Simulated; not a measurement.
## Angle-resolved view of monolayer HfNCl, strain +1 %

Wanted: the bands by layer, the work function or ionisation potential, and valence spectra of monolayer HfNCl, strain +1 %. Spin–orbit coupling is left out of the bands unless a step names it.

Method: DFT, PBEsol, plane-wave PAW, scalar-relativistic; PAW set soft_1.

## (1) The starting structure

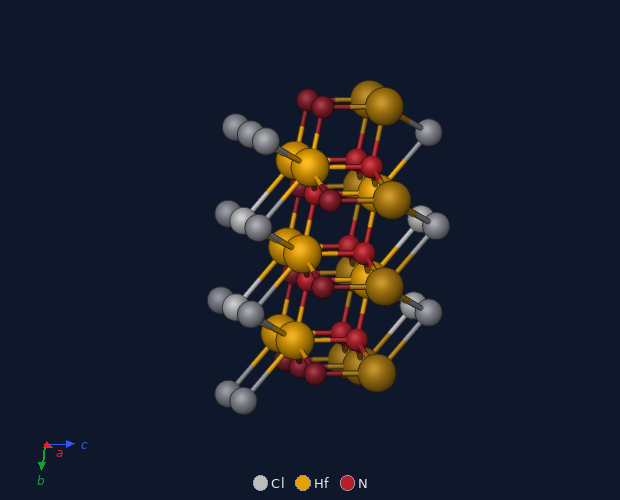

The starting structure, seen from the side, with the c axis across the page (chlorine light grey, hafnium orange, nitrogen red). 1×2×1 cells are drawn. Some periodic images of atoms are drawn too.

The cell holds 6 atoms: 2 Cl, 2 Hf and 2 N. Cell: a = 3.600 Å, b = 3.600 Å, c = 21.205 Å, α = 90.0°, β = 90.0°, γ = 120.0°. It derives from HfNCl. How the cell was made: sheets cut from a layered crystal; 1 sheet; biaxial strain (%): 1. Regions: L1, 1 atom (1 Cl); L2, 2 atoms (1 N and 1 Hf); L3, 2 atoms (1 Hf and 1 N); rest, 1 atom (1 Cl). Vacuum lies along c.

## (2) Relaxation

The cut or typed positions aren't at rest, and spectra shift with geometry, so the relaxation comes first. A dispersion term is on.

The input, input.yaml:

```yaml
crystal:
  lattice:
    - [3.600232766, 0.0, 0.0]
    - [-1.8001163825, 3.1178930341, 0.0]
    - [0.0, 0.0, 21.2052067751]
  atoms:
    - { symbol: Cl, position: [0.333333333, 0.666666667, 0.646313281] }
    - { symbol: Hf, position: [0.666666667, 0.333333333, 0.561207377] }
    - { symbol: "N", position: [0.0, 0.0, 0.540272788] }
    - { symbol: "N", position: [0.666666667, 0.333333333, 0.459727212] }
    - { symbol: Hf, position: [0.0, 0.0, 0.438792623] }
    - { symbol: Cl, position: [0.333333333, 0.666666667, 0.353686719] }
kpoints:
  mp_grid: { grid: [6, 6, 1] }
scf:
  occupations: { method: fermi_dirac, width: 0.02 }
  n_extra_bands: 8
hamiltonian:
  xc: pbesol
  pseudopotentials: { kind: paw, paw: { folder: soft_1 }, xc_functional: pbe }
  dispersion: d3bj
output:
  forces: true
  write_potential: true
  volumetric_format: []
relax:
  f_tol: 0.03
  max_steps: 45
```

Started as:

```bash
$ dft run input.yaml --threads 4 --pin off --max-ram 11264MiB --backend cpu --events-out ev --progress --plain --runs-dir out
```

Numbers of over 12 decimals in the logs are rounded to 6 here.

The log of the run:

```text
scf.n_extra_bands = 8 over 38 filled bands (N_el = 76.0): the run solves 46 bands
Engine: dft, x86_64-unknown-linux-gnu
Pseudopotentials: kind: paw
Pseudopotential: Cl, paw, valence charge 7, recommended cutoff 420 eV (normal), soft_1/Cl.paw
Pseudopotential: Hf, paw, valence charge 26, recommended cutoff 420 eV (normal), soft_1/Hf.paw
Pseudopotential: N, paw, valence charge 5, recommended cutoff 420 eV (normal), soft_1/N.paw
Functional definition: PBEsol
  exchange = pbesol_x
  correlation = pbesol_c
Crystal: 6 atoms, lattice volume = 238.031 Å³
Basis set: ecut = 420 eV, 4559 PW (Γ), exchange–correlation on 50×50×288 points (8 copies of the dense FFT grid, shifted against one another)
Bands: 46, of which v1, the nominal top of the filled ones, is band 38 counted from 1 (37 counted from 0)
Symmetry: 12 space group operations
Space group: P-3m1 (ITA 164), of the structure as read, at distance tolerance 6.2e-5 Å
k-points: 7 of 36
Non-local potential: Cl, projectors of the file, l = 0: 2, l = 1: 2, l = 2: 1
Non-local potential: Hf, projectors of the file, l = 0: 3, l = 1: 2, l = 2: 2, l = 3: 3
Non-local potential: N, projectors of the file, l = 0: 2, l = 1: 2, l = 2: 1
PAW form: soft (Blöchl's): semilocal exchange-correlation on the pseudo side does not see the compensation charge
PAW frozen core: Cl, regenerated for the run's functional, and the local potential with it (the file was generated under x = pbe(κ = 0.804, μ = 0.219515), c = pbe(β = 0.066725))
PAW frozen core: Hf, regenerated for the run's functional, and the local potential with it (the file was generated under x = pbe(κ = 0.804, μ = 0.219515), c = pbe(β = 0.066725))
PAW frozen core: N, regenerated for the run's functional, and the local potential with it (the file was generated under x = pbe(κ = 0.804, μ = 0.219515), c = pbe(β = 0.066725))
PAW one-centre angular grid: Cl, 110 points (default); XC on 64 Gauss nodes
PAW one-centre angular grid: Hf, 590 points (default); XC on 64 Gauss nodes
PAW one-centre angular grid: N, 110 points (default); XC on 64 Gauss nodes
Initial density: superposition of atomic densities (neutral atoms: chi_scale 0, normalization atom)
Initial wavefunctions: pseudopotential atomic-orbital guess
Functional: x = pbesol(κ = 0.804, μ = 0.123457), c = pbesol(β = 0.046)
SCF iter   1: F=—  HF=-34095.539775 eV  |F-HF|=—  |Δ(HF+E_count)|=         —  Δρ=8.71e-2  dr2=2.58e1  ethr=3.10e-3  ⟨swp⟩=7.6  Hψ=1383  notcnv=0
preconditioner: auto → Resta (q_TF=auto, 2.256 Å⁻¹)  ε∞=2.5  [insulator: Δε(μ)=2.778 eV  Ē_g=16.595 eV  σ=0.020 eV  W_gap=1.00  n_scr=56 (ndim 8)  ℏωp=20.4 eV  f_vac=0.580  D(μ)=0.00/eV (n_scr^D=0)  ε∞_Penn≈2.5  vacuum switching on, ρ_ref=2.0e-2 e/Å³]
SCF iter   2: F=—  HF=-34089.454728 eV  |F-HF|=—  |Δ(HF+E_count)|=    6.09e0  Δρ=4.20e-2  dr2=2.82e0  ethr=3.10e-3  ⟨swp⟩=3.7  Hψ=857  notcnv=0  defer=17
SCF iter   3: F=—  HF=-34088.841734 eV  |F-HF|=—  |Δ(HF+E_count)|=   6.13e-1  Δρ=1.42e-2  dr2=3.44e-1  ethr=3.10e-3  ⟨swp⟩=2.9  Hψ=625  notcnv=0  defer=14
SCF iter   4: F=—  HF=-34088.800410 eV  |F-HF|=—  |Δ(HF+E_count)|=   4.13e-2  Δρ=4.17e-3  dr2=5.75e-2  ethr=4.53e-4  ⟨swp⟩=3.3  Hψ=664  notcnv=0  defer=14
SCF iter   5: F=—  HF=-34088.776508 eV  |F-HF|=—  |Δ(HF+E_count)|=   2.39e-2  Δρ=1.20e-3  dr2=6.61e-3  ethr=7.56e-5  ⟨swp⟩=2.6  Hψ=598  notcnv=0  defer=14
SCF iter   6: F=—  HF=-34088.775098 eV  |F-HF|=—  |Δ(HF+E_count)|=   1.41e-3  Δρ=4.46e-4  dr2=8.08e-4  ethr=8.70e-6  ⟨swp⟩=3.1  Hψ=626  notcnv=0  defer=14
SCF iter   7: F=—  HF=-34088.775005 eV  |F-HF|=—  |Δ(HF+E_count)|=   9.36e-5  Δρ=2.18e-4  dr2=1.80e-4  ethr=1.06e-6  ⟨swp⟩=2.0  Hψ=574  notcnv=0  defer=14
SCF iter   8: F=-34088.774981 eV  HF=-34088.774984 eV  |F-HF|=3.17e-6  |Δ(HF+E_count)|=   2.11e-5  Δρ=5.75e-5  dr2=8.51e-6  ethr=2.96e-8  ⟨swp⟩=12.3  Hψ=3553  notcnv=0
SCF 1 converged in 8 iterations: F = -34088.774981 eV  dr2 = 8.51e-6
  greatest PAW one-centre occupation: 0.998 electrons in one spin orbital (limit 2), on the Hf atom at site 4 (counted from 0), in its partial waves of l = 3
relax step   1: F+E_penalty+E_count = -34088.77498057 eV  Δ(F+E_penalty+E_count) = +0.000e0 eV  max|allowed force component| = 2.967e-1 eV/Å  Δτ_max = 0.0000 Å  (8 SCF iters, dr2 threshold 2.25e-5 eV, accepted)
Initial density: handed on by an earlier stage of this run
Initial wavefunctions: those handed on with the density
iter 1 solved again at ethr=7.82e-5 eV; its pass at ethr=3.10e-3 eV (dr2=5.94e-2 eV) is discarded
SCF iter   1: F=—  HF=-34088.783215 eV  |F-HF|=—  |Δ(HF+E_count)|=         —  Δρ=3.72e-3  dr2=6.12e-2  ethr=7.82e-5  ⟨swp⟩=2.0  Hψ=1167  notcnv=0  defer=18
preconditioner: auto → Resta (q_TF=auto, 2.256 Å⁻¹)  ε∞=2.5  [insulator: Δε(μ)=2.302 eV  Ē_g=16.812 eV  σ=0.020 eV  W_gap=1.00  n_scr=56 (ndim 8)  ℏωp=20.4 eV  f_vac=0.596  D(μ)=0.00/eV (n_scr^D=0)  ε∞_Penn≈2.5  vacuum switching on, ρ_ref=2.0e-2 e/Å³]
SCF iter   2: F=—  HF=-34088.770745 eV  |F-HF|=—  |Δ(HF+E_count)|=   1.25e-2  Δρ=1.52e-3  dr2=4.94e-3  ethr=7.82e-5  ⟨swp⟩=3.3  Hψ=460  notcnv=0  defer=18
SCF iter   3: F=—  HF=-34088.769875 eV  |F-HF|=—  |Δ(HF+E_count)|=   8.70e-4  Δρ=8.66e-4  dr2=1.26e-3  ethr=6.50e-6  ⟨swp⟩=2.3  Hψ=571  notcnv=0  defer=18
SCF iter   4: F=—  HF=-34088.769747 eV  |F-HF|=—  |Δ(HF+E_count)|=   1.29e-4  Δρ=2.59e-4  dr2=1.26e-4  ethr=1.66e-6  ⟨swp⟩=2.0  Hψ=516  notcnv=0  defer=18
SCF iter   5: F=—  HF=-34088.769745 eV  |F-HF|=—  |Δ(HF+E_count)|=   1.63e-6  Δρ=8.19e-5  dr2=1.37e-5  ethr=1.65e-7  ⟨swp⟩=2.3  Hψ=583  notcnv=0  defer=18
SCF iter   6: F=-34088.769746 eV  HF=-34088.769747 eV  |F-HF|=1.29e-6  |Δ(HF+E_count)|=   1.70e-6  Δρ=2.89e-5  dr2=1.44e-6  ethr=7.24e-9  ⟨swp⟩=13.3  Hψ=3672  notcnv=0
SCF 2 converged in 6 iterations: F = -34088.769746 eV  dr2 = 1.44e-6
  greatest PAW one-centre occupation: 0.998 electrons in one spin orbital (limit 2), on the Hf atom at site 4 (counted from 0), in its partial waves of l = 0
relax step   2: F+E_penalty+E_count = -34088.76974553 eV  Δ(F+E_penalty+E_count) = +5.235e-3 eV  max|allowed force component| = 4.162e-1 eV/Å  Δτ_max = 0.1201 Å  (6 SCF iters, dr2 threshold 5.50e-6 eV, rejected (line search))
SCF iter   1: F=—  HF=-34088.802420 eV  |F-HF|=—  |Δ(HF+E_count)|=         —  Δρ=1.87e-3  dr2=1.76e-2  ethr=2.12e-4  ⟨swp⟩=5.1  Hψ=772  notcnv=0  defer=18
preconditioner: auto → Resta (q_TF=auto, 2.256 Å⁻¹)  ε∞=2.5  [insulator: Δε(μ)=2.353 eV  Ē_g=16.727 eV  σ=0.020 eV  W_gap=1.00  n_scr=56 (ndim 8)  ℏωp=20.4 eV  f_vac=0.591  D(μ)=0.00/eV (n_scr^D=0)  ε∞_Penn≈2.5  vacuum switching on, ρ_ref=2.0e-2 e/Å³]
SCF iter   2: F=—  HF=-34088.798410 eV  |F-HF|=—  |Δ(HF+E_count)|=   4.01e-3  Δρ=7.89e-4  dr2=1.37e-3  ethr=2.31e-5  ⟨swp⟩=3.0  Hψ=546  notcnv=0  defer=18
SCF iter   3: F=—  HF=-34088.798083 eV  |F-HF|=—  |Δ(HF+E_count)|=   3.27e-4  Δρ=4.21e-4  dr2=3.40e-4  ethr=1.80e-6  ⟨swp⟩=2.0  Hψ=548  notcnv=0  defer=18
SCF iter   4: F=—  HF=-34088.798038 eV  |F-HF|=—  |Δ(HF+E_count)|=   4.51e-5  Δρ=1.47e-4  dr2=4.98e-5  ethr=4.48e-7  ⟨swp⟩=2.0  Hψ=509  notcnv=0  defer=18
SCF iter   5: F=—  HF=-34088.798157 eV  |F-HF|=—  |Δ(HF+E_count)|=   1.19e-4  Δρ=4.88e-5  dr2=5.45e-6  ethr=6.56e-8  ⟨swp⟩=2.6  Hψ=516  notcnv=0  defer=18
SCF iter   6: F=—  HF=-34088.798157 eV  |F-HF|=—  |Δ(HF+E_count)|=   8.97e-8  Δρ=1.49e-5  dr2=4.30e-7  ethr=7.17e-9  ⟨swp⟩=2.7  Hψ=524  notcnv=0  defer=18
SCF iter   7: F=-34088.798157 eV  HF=-34088.798157 eV  |F-HF|=2.53e-8  |Δ(HF+E_count)|=   3.23e-8  Δρ=5.36e-6  dr2=5.71e-8  ethr=1.32e-10  ⟨swp⟩=12.1  Hψ=3298  notcnv=0
SCF 3 converged in 7 iterations: F = -34088.798157 eV  dr2 = 5.71e-8
relax step   3: F+E_penalty+E_count = -34088.79815711 eV  Δ(F+E_penalty+E_count) = -2.318e-2 eV  max|allowed force component| = 6.861e-2 eV/Å  Δτ_max = 0.0586 Å  (7 SCF iters, accepted)
SCF iter   1: F=—  HF=-34088.798570 eV  |F-HF|=—  |Δ(HF+E_count)|=         —  Δρ=3.49e-4  dr2=3.48e-4  ethr=1.80e-6  ⟨swp⟩=2.4  Hψ=678  notcnv=0  defer=18
preconditioner: auto → Resta (q_TF=auto, 2.256 Å⁻¹)  ε∞=2.5  [insulator: Δε(μ)=2.340 eV  Ē_g=16.746 eV  σ=0.020 eV  W_gap=1.00  n_scr=56 (ndim 8)  ℏωp=20.4 eV  f_vac=0.592  D(μ)=0.00/eV (n_scr^D=0)  ε∞_Penn≈2.5  vacuum switching on, ρ_ref=2.0e-2 e/Å³]
SCF iter   2: F=—  HF=-34088.798470 eV  |F-HF|=—  |Δ(HF+E_count)|=   9.96e-5  Δρ=1.42e-4  dr2=4.83e-5  ethr=4.58e-7  ⟨swp⟩=2.0  Hψ=494  notcnv=0  defer=18
SCF iter   3: F=—  HF=-34088.798605 eV  |F-HF|=—  |Δ(HF+E_count)|=   1.35e-4  Δρ=8.03e-5  dr2=1.23e-5  ethr=6.36e-8  ⟨swp⟩=2.0  Hψ=499  notcnv=0  defer=18
SCF iter   4: F=—  HF=-34088.798603 eV  |F-HF|=—  |Δ(HF+E_count)|=   2.41e-6  Δρ=2.26e-5  dr2=9.73e-7  ethr=1.62e-8  ⟨swp⟩=2.0  Hψ=506  notcnv=0  defer=18
SCF iter   5: F=—  HF=-34088.798603 eV  |F-HF|=—  |Δ(HF+E_count)|=   1.10e-7  Δρ=9.59e-6  dr2=1.56e-7  ethr=1.28e-9  ⟨swp⟩=3.0  Hψ=560  notcnv=0  defer=18
SCF iter   6: F=-34088.798603 eV  HF=-34088.798603 eV  |F-HF|=1.05e-8  |Δ(HF+E_count)|=   1.84e-8  Δρ=2.39e-6  dr2=1.04e-8  ethr=1.32e-10  ⟨swp⟩=11.4  Hψ=2855  notcnv=0
SCF 4 converged in 6 iterations: F = -34088.798603 eV  dr2 = 1.04e-8
relax step   4: F+E_penalty+E_count = -34088.79860280 eV  Δ(F+E_penalty+E_count) = -4.457e-4 eV  max|allowed force component| = 2.033e-2 eV/Å  Δτ_max = 0.0039 Å  (6 SCF iters, accepted)
NSCF: frozen V_eff on 7 k-points
the band table was solved once a step of the walk had ended and its energy, with any forces and stress, was formed, with the checks that follow a solve (1873 applications of the Hamiltonian). They found nothing against the state; the energy, forces and stress were not computed again (output.eigenvalues in the input reference)
SCF converged after 6 iterations
Free energy (F): -34088.798603 eV
Harris-Foulkes:  -34088.798603 eV  (|F-HF|=1.05e-8)
Internal energy: -34088.798603 eV  (E = F + TS)
E sigma→0 (E₀):  -34088.798603 eV
Fermi energy:    1.480224 eV
--- Per-component energies (eV) ---
  E_band       = -1044.839306
  E_kinetic    = 1376.183942
  E_local      = -98352.346646  (includes V_loc(G=0)·N_el)
  E_nonlocal   = 270.746870
  E_hartree    = 48363.176650
  E_xc         = -859.583877
  E_vxc        = -891.145913  (∫ρ·V_xc dr)
  E_paw        = -16684.656615  (= ΣΔE_a)
  E_vpaw       = -174.632247  (= ΣTr[D̂ρ^β])
  E_aug_tail   = 0.002037  (compensation charges beyond the density's cutoff)
  E_ewald      = 31796.128251
  E_disp       = -1.164387  (pairwise vdW)
  E_core_change = 2.715174  (= ΣΔE_core)
  E_smearing   = -0.000000  (= −TS)
  E_closure    = -0.000000  (closes the sum)
  Σ components = -34088.798603   (vs F -34088.798603, Δ=0.00e0)
--- Forces (eV/Å), atoms counted from 1 ---
  atom   1  Cl     0.00000000     0.00000000     0.00279086
  atom   2  Hf     0.00000000     0.00000000    -0.00631119
  atom   3  N     -0.00000000    -0.00000000    -0.02032661
  atom   4  N      0.00000000     0.00000000     0.02032661
  atom   5  Hf    -0.00000000    -0.00000000     0.00631119
  atom   6  Cl    -0.00000000    -0.00000000    -0.00279086
  max |Σ_I F_I| component: 9.25e-18 eV/Å
--- Band table (eV; the first three rows and the last of 7) ---
  k-point 0: bands = [... 34 lower, -0.9784, -0.9095, -0.9095, 0.3102, 3.7728, 3.7728, 4.1432, 5.0187, ... 4 higher]
  k-point 1: bands = [... 34 lower, -1.3366, -1.2263, -0.9209, 0.2154, 3.9774, 3.9856, 4.5368, 5.2542, ... 4 higher]
  k-point 2: bands = [... 34 lower, -1.5065, -1.0349, -0.7231, -0.1197, 4.3257, 4.3630, 5.0540, 5.6626, ... 4 higher]
  k-point 6: bands = [... 34 lower, -1.8006, -0.8965, -0.8965, 0.3007, 2.6475, 4.0020, 5.8188, 5.8188, ... 4 higher]
--- Relaxed structure (4 steps of the walk, 3 accepted, 0 SCFs on fresh bases) ---
  F+E_penalty+E_count = -34088.79860280 eV   max|allowed force component| = 2.033e-2 eV/Å
  atoms:
    - { symbol: Cl, position: [0.333333, 0.666667, 0.643368] }
    - { symbol: Hf, position: [0.666667, 0.333333, 0.560116] }
    - { symbol: N, position: [0, 0, 0.540136] }
    - { symbol: N, position: [0.666667, 0.333333, 0.459864] }
    - { symbol: Hf, position: [0, 0, 0.439884] }
    - { symbol: Cl, position: [0.333333, 0.666667, 0.356632] }
```

Run time: 23 s. Hardware: 4 threads of Intel Xeon at 2.50GHz (Skylake/Cascade Lake), shared host; peak memory 0.65 GiB; 52 s of CPU time.

Step by step:

| step | energy less that of the first step (eV) | largest force component (eV/Å) |
| --- | --- | --- |
| 1 | 0.0000 | 0.2967 |
| 2 | 0.0052 | 0.4162 |
| 3 | -0.0232 | 0.0686 |
| 4 | -0.0236 | 0.0203 |

Relaxation step 2 was tried and not accepted.

The run keeps the 12 symmetry operations that it works with, so distortions that break them were not tested.

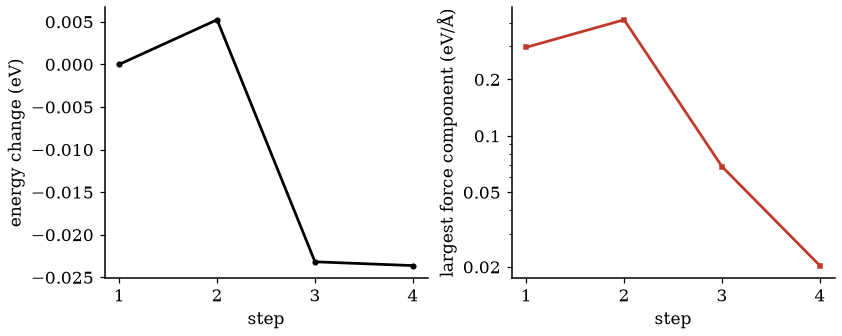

Energy and largest force along the relaxation.

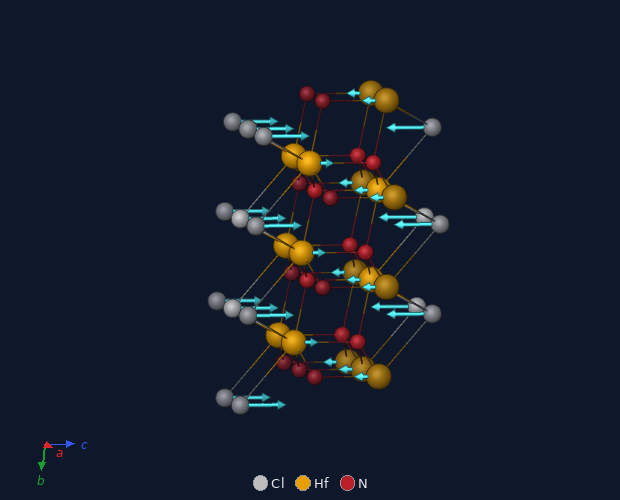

Displacements in the relaxation, exaggerated; the longest in the cell stands for 0.06 Å. 1×2×1 cells are drawn. Some periodic images of atoms are drawn too.

The atoms that moved most (Å):

| atom | dx | dy | dz | length |
| --- | --- | --- | --- | --- |
| Cl1 | 0.000 | 0.000 | -0.062 | 0.062 |
| Cl6 | 0.000 | 0.000 | 0.062 | 0.062 |
| Hf2 | 0.000 | 0.000 | -0.023 | 0.023 |
| Hf5 | 0.000 | 0.000 | 0.023 | 0.023 |

Final coordinates:

```xyz
6
Lattice="3.6002 0.0000 0.0000 -1.8001 3.1179 0.0000 0.0000 0.0000 21.2052" Properties=species:S:1:pos:R:3
Cl    0.0000    2.0786   13.6428
Hf    1.8001    1.0393   11.8774
N     0.0000    0.0000   11.4537
N     1.8001    1.0393    9.7515
Hf    0.0000    0.0000    9.3278
Cl    0.0000    2.0786    7.5624
```

A gap read on the k-mesh alone can miss the band edges.

Numbers from this step:

```
free energy                                                         : -34088.7986 eV
Fermi energy                                                        : 1.480 eV
symmetry operations                                                 : 12
gap on the k-mesh                                                   : 2.337 eV
ionisation potential, upper face                                    : 6.738 eV
upper vacuum level less the lowest empty level (Kohn–Sham affinity) : 4.401 eV
ionisation potential, lower face                                    : 6.738 eV
```

The relaxation ends 3.9 meV an atom lower, with a largest force component of 0.020 eV/Å.

## (3) Layer-resolved bands, DOS and potential

The main run: bands along the zone's path, the projected DOS and the planar potential.

The input, input.yaml:

```yaml
crystal:
  lattice:
    - [3.6002327655, -3.0e-10, 0.0]
    - [-1.8001163825, 3.1178930346, 0.0]
    - [0.0, 0.0, 21.2052067751]
  atoms:
    - { symbol: Cl, position: [0.3333333333, 0.6666666667, 0.6433684722] }
    - { symbol: Hf, position: [0.6666666667, 0.3333333333, 0.5601157609] }
    - { symbol: "N", position: [0.0, 0.0, 0.5401359503] }
    - { symbol: "N", position: [0.6666666667, 0.3333333333, 0.4598640497] }
    - { symbol: Hf, position: [0.0, 0.0, 0.4398842391] }
    - { symbol: Cl, position: [0.3333333333, 0.6666666667, 0.3566315278] }
kpoints:
  mp_grid: { grid: [12, 12, 1] }
scf:
  occupations: { method: fermi_dirac, width: 0.02 }
  n_extra_bands: 8
hamiltonian:
  xc: pbesol
  pseudopotentials: { kind: paw, paw: { folder: soft_1 }, xc_functional: pbe }
output:
  forces: true
  write_potential: true
  volumetric_format: []
  dos:
    projected: true
    de: 0.05
    e_range: [-30, 12]
    method: { smearing: { sigma: 0.12, scheme: gaussian } }
  eigenstates:
    kpoints:
      - [0.33333333, 0.33333333, 0.0]
      - [0.31666667, 0.31666667, 0.0]
      - [0.3, 0.3, 0.0]
      - [0.28333333, 0.28333333, 0.0]
      - [0.26666667, 0.26666667, 0.0]
      - [0.25, 0.25, 0.0]
      # [... 40 more points ...]
      - [0.36666667, 0.26666667, 0.0]
      - [0.35, 0.3, 0.0]
    e_range: [-8.0, 6.0]
    unfold:
      supercell_matrix: [[1, 0, 0], [0, 1, 0], [0, 0, 1]]
      layers:
        axis: 3
        edges: [0.167999, 0.428897, 0.571103, 0.572266, 0.832001]
```

The log of the run:

```text
[...]
Crystal: 6 atoms, lattice volume = 238.031 Å³
Basis set: ecut = 420 eV, 4559 PW (Γ), exchange–correlation on 50×50×288 points (8 copies of the dense FFT grid, shifted against one another)
Bands: 46, of which v1, the nominal top of the filled ones, is band 38 counted from 1 (37 counted from 0)
Symmetry: 12 space group operations
[...]
k-points: 19 of 144
[...]
SCF iter   1: F=—  HF=-34094.443813 eV  |F-HF|=—  |Δ(HF+E_count)|=         —  Δρ=8.74e-2  dr2=2.59e1  ethr=3.10e-3  ⟨swp⟩=7.9  Hψ=3703  notcnv=0
[...]
SCF iter  10: F=-34087.634268 eV  HF=-34087.634268 eV  |F-HF|=4.42e-9  |Δ(HF+E_count)|=   6.02e-8  Δρ=2.90e-6  dr2=1.01e-8  ethr=1.32e-10  ⟨swp⟩=22.8  Hψ=9620  notcnv=0
SCF 1 converged in 10 iterations: F = -34087.634268 eV  dr2 = 1.01e-8
[...]
NSCF: frozen V_eff on 48 k-points
SCF converged after 10 iterations
Free energy (F): -34087.634268 eV
[...]
Internal energy: -34087.634268 eV  (E = F + TS)
E sigma→0 (E₀):  -34087.634268 eV
Fermi energy:    1.496676 eV
[...]
--- Forces (eV/Å), atoms counted from 1 ---
  atom   1  Cl     0.00000000     0.00000000     0.06661781
  atom   2  Hf     0.00000000     0.00000000     0.03803260
  atom   3  N     -0.00000000    -0.00000000    -0.00942959
  atom   4  N      0.00000000     0.00000000     0.00942959
  atom   5  Hf    -0.00000000    -0.00000000    -0.03803260
  atom   6  Cl    -0.00000000    -0.00000000    -0.06661781
  max |Σ_I F_I| component: 5.09e-17 eV/Å
--- Band table (eV; the first three rows and the last of 19) ---
  k-point 0: bands = [... 34 lower, -0.9785, -0.9096, -0.9096, 0.3103, 3.7730, 3.7730, 4.1433, 5.0188, ... 4 higher]
  k-point 1: bands = [... 34 lower, -1.1048, -1.0698, -0.8922, 0.3182, 3.8343, 3.8507, 4.2201, 5.0842, ... 4 higher]
  k-point 2: bands = [... 34 lower, -1.3366, -1.2263, -0.9209, 0.2156, 3.9775, 3.9857, 4.5369, 5.2543, ... 4 higher]
  k-point 18: bands = [... 34 lower, -1.8005, -0.8964, -0.8964, 0.3009, 2.6476, 4.0021, 5.8189, 5.8189, ... 4 higher]
```

Run time: 26 s. Hardware: 4 threads; peak memory 0.76 GiB.

In the SCF lines HF is the Harris–Foulkes energy and dr2 the Hartree energy of the density residual, in eV; the loop may stop once dr2 is under the threshold and the program's other checks hold. Hψ counts applications of the Hamiltonian.

Numbers from this step:

```
free energy                                    : -34087.6343 eV
Fermi energy                                   : 1.497 eV
gap on the k-mesh                              : 2.329 eV
zero of energy                                 : valence-band maximum
share of occupied states in no projected shell : 0.003 of the occupied states in the window
ionisation potential, upper face               : 6.730 eV
ionisation potential, lower face               : 6.730 eV
```

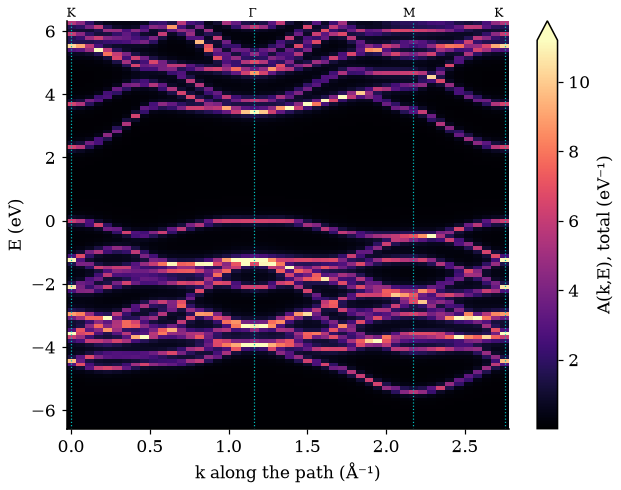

A(k,E), total over k along the path and E. Zero: valence-band maximum.

[end of part 1 of 2]

[Logs are printed without paths, hosts, clocks, repeated set-up lines and the standing remarks that a program may print on its own settings, such as how far it seeks lower states.]

[Hosts, paths, dates, database ids (printed as entryN), source tags and the programs' standing remarks are cut or masked in the printed files.]

[Maps of the electrostatic potential energy from the program leave out the sawtooth potential of an applied field or a dipole correction, so their vacuum need not be flat; work functions include it.]
